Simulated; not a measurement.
# V_As in Sr4As2O (I4/mmm), charge 0, part 2 of 2

How does the lattice of Sr4As2O (I4/mmm) respond to V_As at charge 0, and which states lie at the filling edge? The model is a cell of 42 host atoms with 1 As taken out.

Plane-wave PAW DFT, PBEsol; relaxation and single points of a defect supercell.

So far: The structure; Relaxing the atoms, PBEsol.

## Step 3: Single point on the relaxed structure

Level of this step: plane-wave PAW DFT, PBEsol; single point of a neutral defect supercell on the structure relaxed with PBEsol.

The relaxed structure is kept and the sampling changed to a 2×2×2 shifted mesh. This run also reports how far each state near the gap is spread, and the spin density at the nuclei.

The sampling is now a 2×2×2 shifted mesh.

q0_M1.point/input.yaml

```yaml
crystal:
  checkpoint: "../q0_M1.relax.run"
  host: checkpoint
basis:
  ecutwfc: 420
  xc_grid: 2
hamiltonian:
  xc: pbesol
kpoints:
  mp_grid: { grid: [2, 2, 2], shift: [0.5, 0.5, 0.5] }
magnetization:
  spin_polarized: true
  initial_magnetization: 1
  spin_locking: { lock_magnetization: hard }
scf:
  occupations: { method: fermi_dirac, width: 0.01 }
  max_iter: 80
output:
  forces: true
  eigenvalues: true
  charged_corrections:
    epsilon: [8.33, 8.33, 7.51]
    static_epsilon: [30.63, 30.63, 192.87]
    defect_position: [0.432087, 0.621391, 0.728348]
  eigenstates: { localisation: true }
  populations: true
  efg: {}
checkpoint:
  read: "../q0_M1.relax.run"
  write: "../q0_M1.point.run"
  compress: false
  write_wavefunctions: false
  write_every: 100000
```

Command:

```bash
> dft run input.yaml --threads 4 --pin off --max-ram 6594MiB --backend cpu --events-out ev --progress --plain --runs-dir out
```

Numbers of over 12 decimals in the logs are rounded to 6 here.

The program printed:

```text
[...]
crystal.checkpoint: the structure is that of <dir>, a `relax` run, at its step 11: its result, under pbesol at a charge of 0 e; 41 atoms read, 0 with a starting moment; crystal.structure_sha256 for this input is
Sr: output.efg is read without spin–orbit coupling, which moves field gradients at and beside such atoms by some per cent and up to a factor of two; PAW files take it under magnetization.noncollinear and magnetization.spin_orbit
[...]
Crystal: 41 atoms, lattice volume = 1120.963 Å³
Basis set: ecut = 420 eV, 21917 PW (Γ), exchange–correlation on 144×200×120 points (8 copies of the dense FFT grid, shifted against one another)
Bands: 266, of which v1, the nominal top of the filled ones, is band 221 counted from 1 (220 counted from 0)
Symmetry: 1 space group operations
[...]
k-points: 4 of 8 (time reversal used)
[...]
Starting moments: Σ|m| = 1 μB on 41 of 41 sites; this step starts from the density that it was given
[...]
SCF iter  11: F=-140171.155547 eV  HF=-140171.155547 eV  |F-HF|=7.57e-10  |Δ(HF+E_count)|=   1.29e-8  Δρ=2.04e-7 (↑2.04e-7 ↓1.79e-7)  dr2=1.95e-9  dr2_m=1.67e-10  M=1.000 μB ∫|m|=1.181 μB  ethr=4.25e-12  ⟨swp⟩=4.0  Hψ=4353  notcnv=0
SCF 1 converged in 11 iterations: F = -140171.155547 eV  dr2 = 1.95e-9
[...]
SCF converged after 11 iterations
Stability checked in part: among states of this total moment the steps that led to this state did not find it unstable. No probe was made; neither looks for a lower state of another moment (fixed_total_moment; see scf.lower_state_search)
Magnetization: 1.0000 μB (221.0000 up, 220.0000 down)
Absolute magnetization: 1.1796 μB (∫|ρ↑−ρ↓|, with the PAW one-centre terms)
[...]
Per-site moments (μB) at R_I (Å): [(0.00960037, 1.041249), (0.018982, 1.245090), (0.00138281, 0.993279), [... 38 left out ...]
Free energy (F): -140171.155547 eV
[...]
Internal energy: -140171.155540 eV  (E = F + TS)
E sigma→0 (E₀):  -140171.155544 eV
Entropy (-TS):   -0.000007 eV (-0.000 meV/atom)
Fermi energy:    9.297384 (↑ 9.382892, ↓ 8.952323) eV
[...]
--- Forces (eV/Å), atoms counted from 1 ---
  atom   1  Sr    -0.00481750    -0.05707991    -0.09293469
  atom   2  Sr     0.03211519    -0.02011672     0.16431367
  [... 5 atoms left out ...]
  atom   8  Sr     0.05235919    -0.00073000     0.16865321
  atom   9  Sr     0.19860621    -0.11164174     0.13934336
  [... 3 atoms left out ...]
  atom  13  O     -0.16015115     0.11204090     0.13116619
  [... 1 atom left out ...]
  atom  15  Sr    -0.18940343    -0.08597804     0.06302056
  atom  16  Sr    -0.01226255    -0.09414665    -0.22227814
  [... 12 atoms left out ...]
  atom  29  Sr     0.19332632     0.13104622     0.08041017
  [... 1 atom left out ...]
  atom  31  Sr     0.10391183     0.02495284    -0.30174520
  [... 4 atoms left out ...]
  atom  36  Sr    -0.16136357     0.15416262     0.04044715
  atom  37  Sr    -0.05065470     0.05986542    -0.14553147
  atom  38  Sr    -0.09086894     0.03410997    -0.26679523
  [... 3 atoms left out ...]
  max |Σ_I F_I| component: 2.07e-5 eV/Å
--- PAW observables at the nuclei: V_zz in 10²¹ V/m², potentials from the cell's mean, atoms counted from 1 ---
  [... 14 lines on atoms farther from the defect left out ...]
  atom   8  Sr V_zz =    +3.798611   η = 0.2583   by run symmetry: allowed
            electrostatic potential = -5507.809245 V   contact ρ = 400389.140878 e/Å³   contact ρ_s (e/Å³): all electrons +0.074192, valence +0.072518
  atom   9  Sr V_zz =    -9.321510   η = 0.0182   by run symmetry: allowed
[...]
atom  13  O  V_zz =    +2.970088   η = 0.2384   by run symmetry: allowed
[...]
atom  15  Sr V_zz =    -8.048605   η = 0.0691   by run symmetry: allowed
[...]
atom  16  Sr V_zz =   -13.015596   η = 0.4828   by run symmetry: allowed
[...]
atom  29  Sr V_zz =    -7.691389   η = 0.0979   by run symmetry: allowed
[...]
atom  31  Sr V_zz =   -12.118096   η = 0.3617   by run symmetry: allowed
[...]
atom  36  Sr V_zz =    -7.558915   η = 0.0515   by run symmetry: allowed
[...]
atom  37  Sr V_zz =   -12.574870   η = 0.5882   by run symmetry: allowed
[...]
atom  38  Sr V_zz =   -11.843474   η = 0.4335   by run symmetry: allowed
[...]
--- Band table (eV; the first three rows and the last of 8) ---
[...]
[... further k-points left out ...]
--- Löwdin populations: 41 sites ---
  site symbol       q [e]    m [muB]
     0     Sr      8.4932     0.0075
     1     Sr      8.5176     0.0057
  [... 5 atoms left out ...]
     7     Sr      8.7955     0.0122
     8     Sr      8.5342     0.0150
  [... 3 atoms left out ...]
    12      O      7.3745    -0.0004
  [... 1 atom left out ...]
    14     Sr      8.5449     0.0129
    15     Sr      8.5233     0.0148
  [... 12 atoms left out ...]
    28     Sr      8.5343     0.0123
  [... 1 atom left out ...]
    30     Sr      8.5177     0.0160
  [... 4 atoms left out ...]
    35     Sr      8.5572     0.0130
    36     Sr      8.5293     0.0126
    37     Sr      8.5303     0.0129
  [... 3 atoms left out ...]
  spilling = 0.018530 (of n_electrons = 441.000000)
```

The job ended after 3.8 min (4 threads of Arm Neoverse V1, shared host; peak memory 5.5 GiB; 14 min of CPU time).

In the SCF lines HF is the Harris–Foulkes energy and dr2 the Hartree energy of the density residual, in eV; the loop may stop once dr2 is under the threshold and the program's other checks hold. Hψ counts applications of the Hamiltonian.

Under PBEsol at a 2×2×2 shifted mesh the largest force component on this structure is 0.30 eV/Å, so it isn't at rest in these settings.

From eigenstates.tsv, first k-point; energies on the run's zero. The participation number counts the atoms that a state is spread over, of 41; bands count from 0.

```
spin  band  energy (eV)  occupation  participation  largest share on  share
down   214        7.134        1.00           19.9              As12   0.09
down   215        7.209        1.00           15.4              As32   0.14
down   216        7.269        1.00           12.0              As32   0.20
down   217        7.348        1.00           16.3              As12   0.13
down   218        7.402        1.00           18.1               As5   0.11
down   219        8.603        1.00           12.9               Sr8   0.18
down   220        9.300        0.00           26.6               Sr8   0.07
down   221        9.549        0.00           26.5               Sr8   0.09
down   222        9.698        0.00           28.4               Sr8   0.09
down   223        9.787        0.00           27.7              Sr14   0.07
down   224        9.827        0.00           27.7              Sr22   0.08
  up   215        7.196        1.00           15.5              As32   0.15
  up   216        7.262        1.00           12.7              As32   0.19
  up   217        7.339        1.00           16.5              As12   0.13
  up   218        7.391        1.00           18.4               As5   0.10
  up   219        8.543        1.00           13.1               Sr8   0.19
  up   220        9.169        1.00           26.2               Sr8   0.07
  up   221        9.473        0.00           22.2               Sr8   0.12
  up   222        9.615        0.00           28.4               Sr8   0.08
  up   223        9.706        0.00           26.5              Sr14   0.07
  up   224        9.747        0.00           26.6              Sr22   0.08
  up   225        9.796        0.00           24.6              Sr35   0.12
```

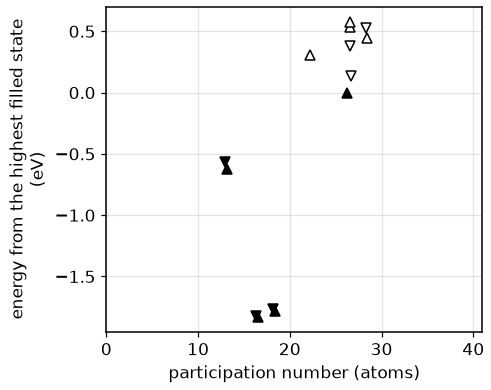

States next to the filling edge at the first k-point: energy against spread. Filled marks are occupied, open marks empty; triangles up and down are the spins.

Under PBEsol at the first k-point of a 2×2×2 shifted mesh, the highest filled state is spin up, spread over 26 of 41 atoms, and the lowest empty one, 0.13 eV above it, is spin down, spread over 27 of 41 atoms.

Löwdin populations of the atoms near the centre, and their excess over far atoms of the same element, which can also hold differences between inequivalent host sites (the log counts sites from 0):

```
atom  distance from the centre (Å)  electrons  excess
 Sr8                          2.82      8.795   0.309
Sr16                          3.25      8.523   0.037
Sr37                          3.26      8.529   0.043
Sr38                          3.26      8.530   0.044
Sr31                          3.30      8.518   0.031
Sr36                          3.70      8.557   0.071
Sr15                          3.72      8.545   0.058
Sr29                          3.77      8.534   0.048
```

The atoms' spheres hold 0.15 of the 1 μB, none over 0.03 μB.

Isotropic hyperfine couplings from the contact spin densities (Fermi contact term with core polarisation, no dipolar part), the largest:

```
atom  isotope  distance from the centre (Å)  contact spin density (e/Å³)  A (MHz)
Sr24     87Sr                          7.53                        0.253     -7.3
As39     75As                          6.78                      -0.0459     -5.2
As40     75As                          4.25                      -0.0454     -5.2
As19     75As                          5.02                      -0.0429     -4.9
As32     75As                          4.75                      -0.0422     -4.8
As25     75As                          6.85                      -0.0396     -4.5
Sr31     87Sr                          3.30                        0.154     -4.4
 As6     75As                          8.06                      -0.0363     -4.1
 Sr4     87Sr                          8.02                        0.141     -4.1
Sr11     87Sr                          5.83                        0.139     -4.0
```

## Step 4: What came out

```
charge                                                                 : 0
total moment                                                           : 1.00 μB, locked in the input
energy gained in the first finished relaxation of this state as set up : 1.16 eV, from the randomly displaced start
largest displacement from the ideal sites                              : 0.37 Å
atoms nearest to the centre                                            : Sr 2.82, Sr 3.25, Sr 3.26, Sr 3.26, Sr 3.30, Sr 3.70, Sr 3.72 Å
highest filled state at the first k-point                              : spin up, spread over 26 of 41 atoms
lowest empty state at the first k-point                                : 0.13 eV above it, spin down, spread over 27 of 41 atoms
```

What this shows: At charge 0 the cell relaxes by 1.16 eV from its start (a figure that depends in part on that start) in its first finished relaxation; after the last one (PBEsol) atoms stand up to 0.37 Å from the ideal sites; at the first k-point the highest filled state is spread over 26 of 41 atoms and the lowest empty one lies 0.13 eV above it. The energy fell by 1.159 eV from the randomly displaced start; against the sites as typed, O13 ends farthest off, by 0.37 Å, once the mean shift is taken out. Atoms in the farther half of the cell moved by 0.11 Å (median): the host may distort by itself, the coarse k-points may move its atoms, or the cell is too small for the defect's strain, so these moves and energies may not be those of an isolated defect. Under PBEsol the spin or a carrier reads as spread out; as far as it is, those hyperfine couplings shrink as the cell grows and aren't those of a centre alone. What this leaves open: the images are only 8.8 Å apart; the static dielectric constant is over ten times the electronic one, which points to a soft mode and may be far too large; PBEsol makes the gap too small and tends to spread out bound carriers; force components of up to 0.30 eV/Å remain in a run at the final settings.

[Logs are printed without paths, hosts, clocks, repeated set-up lines and the standing remarks that a program may print on its own settings, such as how far it seeks lower states.]

[Hosts, paths, dates, database ids (printed as entryN), source tags and the programs' standing remarks are cut or masked in the printed files.]

[A defect's name tells the site on which it was built; relaxed atoms can leave that site.]

[For some hosts the program warned that the k-mesh of the response run may be too coarse for force constants and the static dielectric constant; such warnings are not shown here.]
